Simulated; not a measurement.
# Single-point calculation, with input and output: Ti

- system: Ti (P-3m1, 2 atoms in the cell)
- method: DFT r2SCAN, scalar-relativistic, plane waves, PAW, no spin polarisation

The structure derives from an entry of the Crystallography Open Database. It belongs to a series of runs on one base structure; here: atom 1 (Ti) moved by (+0.000, -0.225) A along y and z. Figures and captions count atoms from 1; the log counts them from 0 in places.

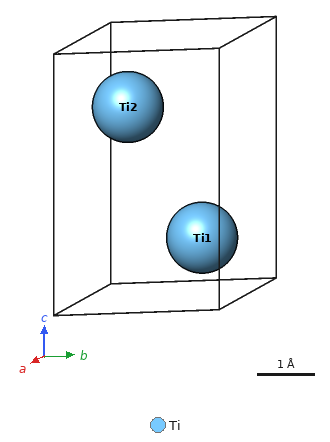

Fig. 1: The structure (ball-and-stick view of the cell of the calculation, seen slightly off an axis; atoms are numbered from 1 in the order of the input). An atom can appear more than once, as a periodic image.

The input:
```yaml
crystal:
  lattice:
    - [2.9499978604, 0.0, 0.0]
    - [-1.4749989302, 2.5547730882, 0.0]
    - [0.0, 0.0, 4.686]
  atoms:
    - { symbol: Ti, position: [0.3333333333, 0.6666666667, 0.2019846351] }
    - { symbol: Ti, position: [0.6666666667, 0.3333333333, 0.75] }
basis:
  ecutwfc: 500
kpoints:
  mp_grid: { grid: [18, 18, 10] }
hamiltonian:
  xc: r2scan
scf:
  occupations: { method: gaussian, width: 0.15 }
output:
  forces: true
  stress: true
  eigenvalues: true
  write_density: true
  write_potential: true
  elf: true
  volumetric_format: npy
```

Launched with:
```bash
dft run input.yaml --threads 1 --pin off --max-ram 2560MiB --backend cpu --events-out ev --progress --plain --runs-dir out
```

The program's output:
```
Engine: dft, x86_64-unknown-linux-gnu
Pseudopotentials: kind: paw
Pseudopotential: Ti, paw, valence charge 12, recommended cutoff 500 eV (meta_gga), Ti.paw
Functional definition: r2SCAN
  parameter k0 = 0.174
  parameter k1 = 0.065
  parameter a1 = 4.9479
  exchange = r2scan_x(k0 = k0, k1 = k1, a1 = a1)
  correlation = r2scan_c
Crystal: 2 atoms, lattice volume = 35.316 Å³
Basis set: ecut = 500 eV, 929 PW (Γ), exchange–correlation on 96×96×144 points (64 copies of the dense FFT grid, shifted against one another)
Bands: 16, of which v1, the nominal top of the filled ones, is band 12 counted from 1 (11 counted from 0)
Symmetry: 12 space group operations
Space group: P-3m1 (ITA 164), of the structure as read, at distance tolerance 3.3e-5 Å
k-points: 330 of 3240
Non-local potential: Ti, projectors of the file, l = 0: 3, l = 1: 2, l = 2: 3, l = 3: 1
PAW form: soft (Blöchl's): semilocal exchange-correlation on the pseudo side does not see the compensation charge
PAW frozen core: Ti, regenerated for the run's functional (the file was generated under x = pbe(κ = 0.804, μ = 0.2195149727645171), c = pbe(β = 0.06672455060314922))
PAW one-centre angular grid: Ti, 590 points (default); XC on 160 Gauss nodes
Initial density: superposition of atomic densities (neutral atoms: chi_scale 0, normalization atom), corrected by the library's trained network
Initial wavefunctions: pseudopotential atomic-orbital guess
Functional: x = r2scan, c = r2scan; τ floored in thin density (d = 2e-4 eV/Å³)
SCF iter   1: F=—  HF=-5008.612587 eV  |F-HF|=—  |Δ(HF+E_count)|=         —  Δρ=1.81e-2  dr2=1.11e-1  dr2_τ=1.66e-2  ethr=1.77e-3  ⟨swp⟩=3.3  Hψ=21231  notcnv=0
preconditioner: auto → none  [metal: Δε(μ)=0.010 eV  Ē_g=3.143 eV  σ=0.150 eV  W_gap=0.04  n_scr=8 (ndim 8)  ℏωp=17.7 eV  f_vac=0.000  D(μ)=1.53/eV (n_scr^D=22)  sad-step TF]
SCF iter   2: F=—  HF=-5008.651749 eV  |F-HF|=—  |Δ(HF+E_count)|=   3.92e-2  Δρ=6.73e-3  dr2=1.66e-2  dr2_τ=9.29e-4  ethr=4.64e-4  ⟨swp⟩=3.0  Hψ=12569  notcnv=0
SCF iter   3: F=—  HF=-5008.651713 eV  |F-HF|=—  |Δ(HF+E_count)|=   3.58e-5  Δρ=1.95e-3  dr2=1.75e-3  dr2_τ=1.38e-4  ethr=6.93e-5  ⟨swp⟩=2.6  Hψ=8563  notcnv=0
SCF iter   4: F=—  HF=-5008.652198 eV  |F-HF|=—  |Δ(HF+E_count)|=   4.85e-4  Δρ=1.13e-3  dr2=1.11e-3  dr2_τ=3.09e-5  ethr=7.31e-6  ⟨swp⟩=2.0  Hψ=7869  notcnv=0
SCF iter   5: F=—  HF=-5008.652055 eV  |F-HF|=—  |Δ(HF+E_count)|=   1.43e-4  Δρ=3.53e-4  dr2=4.26e-5  dr2_τ=2.51e-6  ethr=4.65e-6  ⟨swp⟩=2.0  Hψ=6616  notcnv=0
SCF iter   6: F=—  HF=-5008.652076 eV  |F-HF|=—  |Δ(HF+E_count)|=   2.10e-5  Δρ=4.75e-5  dr2=1.26e-6  dr2_τ=5.17e-8  ethr=1.77e-7  ⟨swp⟩=2.2  Hψ=7062  notcnv=0
SCF iter   7: F=-5008.652076 eV  HF=-5008.652076 eV  |F-HF|=3.05e-9  |Δ(HF+E_count)|=   4.33e-8  Δρ=4.61e-6  dr2=9.60e-9  dr2_τ=2.20e-10  ethr=4.17e-10  ⟨swp⟩=5.1  Hψ=29621  notcnv=0
SCF 1 converged in 7 iterations: F = -5008.652076 eV  dr2 = 9.60e-9
  greatest PAW one-centre occupation: 1.000 electrons in one spin orbital (limit 2), on the Ti atom at site 1 (counted from 0), in its partial waves of l = 1
```

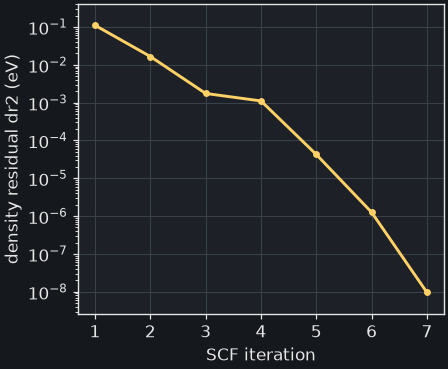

Fig. 2: Convergence of the self-consistent field: density residual dr2 against the SCF iteration. The residual falls at every step.

```
SCF converged after 7 iterations
Free energy (F): -5008.652076 eV
Harris-Foulkes:  -5008.652076 eV  (|F-HF|=3.05e-9)
Internal energy: -5008.633803 eV  (E = F + TS)
E sigma→0 (E₀):  -5008.642939 eV
Entropy (-TS):   -0.018273 eV (-9.136 meV/atom)
Fermi energy:    13.205701 eV
--- Per-component energies (eV) ---
  E_band       = -348.424995
  E_kinetic    = 544.622114
  E_local      = -1670.531707  (includes V_loc(G=0)·N_el)
  E_nonlocal   = 14.555726
  E_hartree    = 685.013177
  E_xc         = -185.578246
  E_vxc        = -265.254720  (∫ρ·V_xc dr)
  E_paw        = -2113.377330  (= ΣΔE_a)
  E_vpaw       = -360.095579  (= ΣTr[D̂ρ^β])
  E_aug_tail   = 0.000182  (compensation charges beyond the density's cutoff)
  E_vtau       = 18.250172  (kinetic-family band-sum trace: ∫τ·v_τ [+ j·A + Jᵃ·Aᵃ] dr)
  E_ewald      = -2282.830804
  E_core_change = -0.506914  (= ΣΔE_core)
  E_smearing   = -0.018273  (= −TS)
  E_closure    = 0.000000  (closes the sum)
  Σ components = -5008.652076   (vs F -5008.652076, Δ=0.00e0)
--- Forces (eV/Å), atoms counted from 1 ---
  atom   1  Ti     0.00000000    -0.00000000     1.01330794
  atom   2  Ti     0.00000000     0.00000000    -1.01330794
  max |Σ_I F_I| component: 0.00e0 eV/Å
--- Stress (GPa, compression-positive) ---
       -0.717614      -0.000000       0.000000
       -0.000000      -0.717614       0.000000
        0.000000       0.000000       1.040014
  P = ⅓ Tr σ = -0.1317 GPa (-1.317 kbar)
--- Band table (eV; the first three rows and the last of 330) ---
  k-point 0: bands = ["-46.1504", "-45.9827", "-21.7087", "-21.0406", "-21.0406", "-20.9483", "-20.9151", "-20.9151", "6.5814", "10.2512", "13.3374", "13.9115", "13.9115", "14.2604", "14.2604", "14.6494"]
  k-point 1: bands = ["-46.1479", "-45.9852", "-21.6946", "-21.0389", "-21.0389", "-20.9637", "-20.9168", "-20.9168", "6.6680", "10.2040", "13.2094", "13.8750", "13.8750", "14.2471", "14.2471", "14.5803"]
  k-point 2: bands = ["-46.1412", "-45.9921", "-21.6544", "-21.0341", "-21.0341", "-21.0073", "-20.9217", "-20.9217", "6.9231", "10.0309", "12.9132", "13.8083", "13.8083", "14.1819", "14.1819", "14.4227"]
  k-point 329: bands = ["-45.9865", "-45.9865", "-21.5223", "-21.5223", "-21.3796", "-21.2124", "-21.0322", "-21.0322", "11.4389", "12.0794", "12.0794", "12.2286", "12.8478", "12.8478", "14.4555", "15.4565"]
```

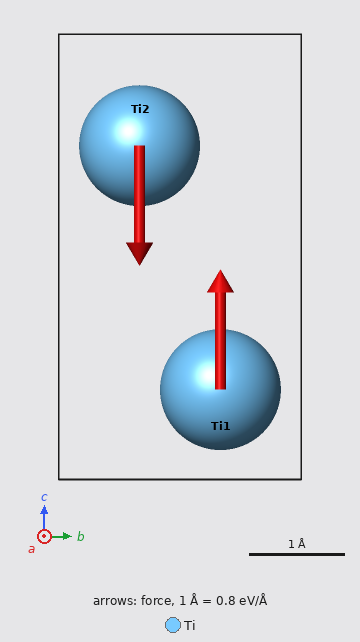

Fig. 3: Forces on the atoms as red arrows (ball-and-stick view of the cell of the calculation, along the a axis; atoms are numbered from 1 in the order of the input). The largest act on Ti1, Ti2 (1.01 eV/Å). The geometry is not a stationary point of this energy.

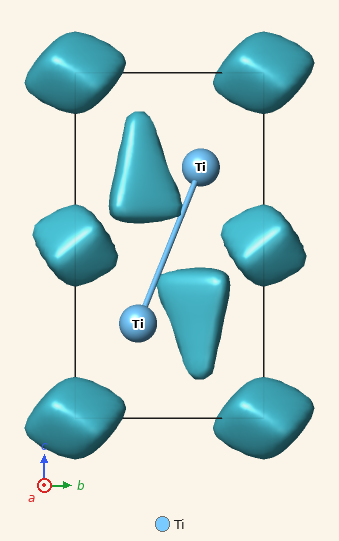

Fig. 4: Isosurface of the ELF at 0.6 (cyan), seen along the a axis. Only the valence region is drawn (cores and ρ < 0.01 e/Å³ removed). Sticks mark near contacts. The outline is the cell set on symmetry axes. Along the contacts the grid gives the following. Ti–Ti (2.72 Å): the ELF is about 0.15 at the midpoint; no shared electron pair. Ti–Ti (2.95 Å): the ELF is about 0.30 at the midpoint; no localised pair between them. Core electrons are frozen (PAW), so the fields are smoothed inside the atomic spheres.

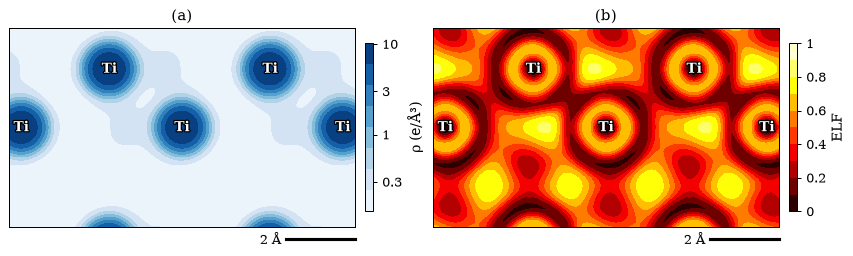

Fig. 5: (a) valence electron density; (b) ELF on the (110) plane of the conventional cell. The section cuts through Ti sites. Ti–Ti (2.72 Å): ρ is about 0.22 e/Å³ halfway; the ELF is about 0.15 at the midpoint (no localised pair between them). Away from the nuclei the density in this plane falls to 0.14 e/Å³ at its lowest.  The strong features right at Ti lie inside the PAW spheres (semicore, d or f shells) and say nothing about bonding.

Results in brief:

- outcome: converged
- space group (tolerance 0.01 Å): P-3m1 (164)
- electrons treated: 24
- free energy: −5008.6521 eV
- Fermi energy: 13.206 eV
- gap on the k-point mesh: none (metallic)
- pressure: −0.13 GPa
- largest force (length of the vector): 1.013 eV/Å
- hardware: 1 thread of AMD EPYC (Zen 3), 189 GiB of memory available, shared host
- wall time: 43 s
- peak memory: 0.57 GiB
